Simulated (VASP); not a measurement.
# Structure of LaPt₂

LaPt₂ in the cubic space group Fd3̄m, with a = 7.738 Å. The picture shows the structure after relaxing cell and atoms with PBEsol in VASP.

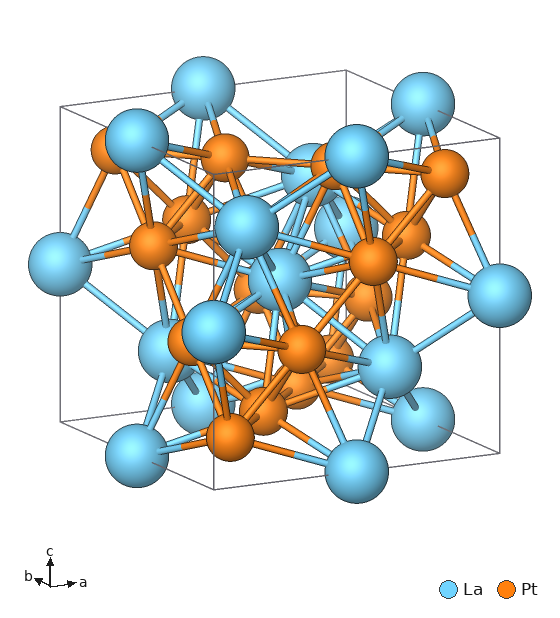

The frame is the conventional cell.

Each La has four La neighbours, 3.35 Å away, at the corners of a regular tetrahedron. Each Pt has six La and six Pt neighbours, six at 2.74 Å and six at 3.21 Å, at the corners of a distorted icosahedron.

With 8 formula units in a cell of 463.4 Å³ the density is 15.17 g/cm³. The relaxed cell's volume is 1.4 % smaller than the measured one.

Cost of the run (VASP, cell relaxation, PBEsol, spin-orbit, LaPt2, 6 atoms, k-mesh 6×6×6, cutoff 400 eV): 5.6 min of wall time on 4 MPI ranks of Intel Xeon Platinum 8124M at 3.00GHz (Skylake/Cascade Lake), shared host.
